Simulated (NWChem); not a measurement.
**CS (SMILES [C-]#[S+]): PBE/def2-SVP**

Aim: the vertical ionisation energy of CS at PBE/def2-SVP, from 2 runs. 

The results are computed with NWChem 7.3.0.

2 further runs of the same task are left out: 2 set aside as unsound or not needed.

**The experiment to reproduce.**

From NIST CCCBDB, for the gas: dipole moment 1.98 D.

The results are compared with them further down.

### Step 1. The molecule

CS has 2 atoms, charge 0, and is taken as a singlet. SMILES: `[C-]#[S+]`. Geometry: the measured bond length.

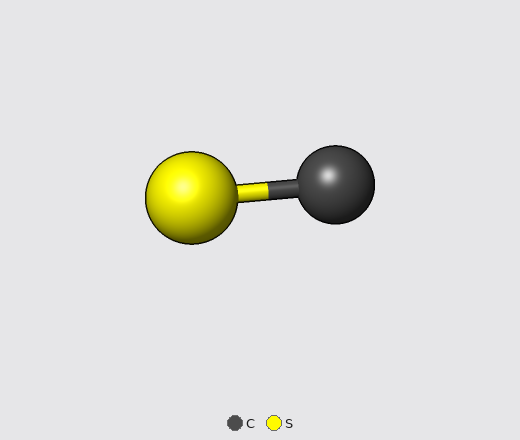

Viewed from a chosen angle; carbon dark grey, sulfur yellow.

### Step 2. The energy at PBE/def2-SVP

The input, cs.nw:

```
start cs
title "CS PBE"
memory stack 880 mb heap 220 mb global 1100 mb
charge 0

geometry units bohr noautosym nocenter noautoz
C   0.00000000  0.00000000  0.00000000
S   0.00000000  0.00000000  2.90061811
end

basis spherical bse
* library def2-SVP
end

dft
xc xpbe96 cpbe96
mult 1
grid lebedev 75 11
convergence energy 1e-08
maxiter 100
mulliken
noprint "final vectors analysis"
end

task dft energy
```

Run with:

```
$ nwchem cs.nw > cs.out
```

The program printed:

```text
[...]
          Wavefunction type:  closed shell.
          No. of atoms     :     2
          No. of electrons :    22
[...]
          Charge           :     0
          Spin multiplicity:     1
[...]
          AO basis - number of functions:    32
[...]
              XC Information
              --------------
          PerdewBurkeErnzerhof Exchange Functional  1.000
            Perdew 1991 LDA Correlation Functional  1.000 local
           PerdewBurkeErnz. Correlation Functional  1.000 non-local
[...]
 d= 0,ls=0.0,diis     1   -435.8122618157 -4.69D+02  2.48D-02  2.35D-01     0.3
[...]
 d= 0,ls=0.0,diis    10   -435.8381838434 -4.70D-10  1.64D-07  2.57D-11     1.3
         Total DFT energy =     -435.838183843418
      One electron energy =     -665.659763313399
           Coulomb energy =      227.467291589299
    Exchange-Corr. energy =      -30.742106184099
 Nuclear repulsion energy =       33.096394064781
[...]
      Total Density - Mulliken Population Analysis
     ---------------------------------------------
    Atom       Charge   Shell Charges
 -----------   ------   -------------------------------------------------------
    1 C    6     6.12   1.99  1.15  0.76  1.56  0.63  0.03
    2 S   16    15.88   2.00  1.98  1.30  0.60  5.92  1.84  2.18  0.06
[...]
```

Wall time 1.8 s (1 thread of Intel Xeon Platinum 8488C (Sapphire Rapids), shared host); peak memory 0.11 GiB.

### Step 3. The doublet cation, same level

The input, cs.nw:

```
start cs
title "CS energy"
memory 2200 mb
charge 1

geometry noautosym nocenter noautoz
  C        0.000000       0.000000       0.000000
  S        0.000000       0.000000       1.534941
end

basis "ao basis" spherical bse
  C library def2-SVP
  S library def2-SVP
end

dft
  xc xpbe96 cpbe96
  mult 2
  grid lebedev 75 11
  convergence energy 1e-08
  iterations 100
  mulliken
  print low
end

task dft energy
```

Run with:

```
$ nwchem cs.nw > cs.out
```

The program printed:

```text
[...]
 d= 0,ls=0.0,diis     1   -435.1341264381 -4.68D+02  5.19D-02  6.29D-01     0.3
[...]
 d= 0,ls=0.0,diis    12   -435.4233394809 -1.40D-09  9.05D-07  4.09D-10     1.9
[...]
         Total DFT energy =     -435.423339480864
      One electron energy =     -658.113976510203
           Coulomb energy =      220.007694912577
    Exchange-Corr. energy =      -30.413454359696
 Nuclear repulsion energy =       33.096396476458
[...]
      Total Density - Mulliken Population Analysis
     ---------------------------------------------
    Atom       Charge   Shell Charges
 -----------   ------   -------------------------------------------------------
    1 C    6     5.62   1.99  1.11  0.30  1.61  0.58  0.03
    2 S   16    15.38   2.00  1.99  1.41  0.50  5.92  1.75  1.74  0.08
[...]
      <S2> =      0.7861 (Exact =     0.7500)
[...]
```

It took 2.5 s on 1 thread of Intel Xeon Platinum 8488C (Sapphire Rapids), shared host; peak memory 0.11 GiB.

### Step 4. Results

At PBE/def2-SVP:

```
                                          quantity          value
                          singlet CS: total energy  -435.83818 Eh
                         singlet CS: dipole moment         1.89 D
                      doublet cation: total energy  -435.42334 Eh
                              doublet cation: ⟨S²⟩          0.786
vertical ionisation energy (to the doublet cation)      11.288 eV
```

What this shows: The vertical ionisation energy comes to 11.29 eV (260 kcal/mol). At PBE/def2-SVP: The measured dipole moment is 1.98 D (NIST CCCBDB); the computed value is 0.09 D (5 %) too low.
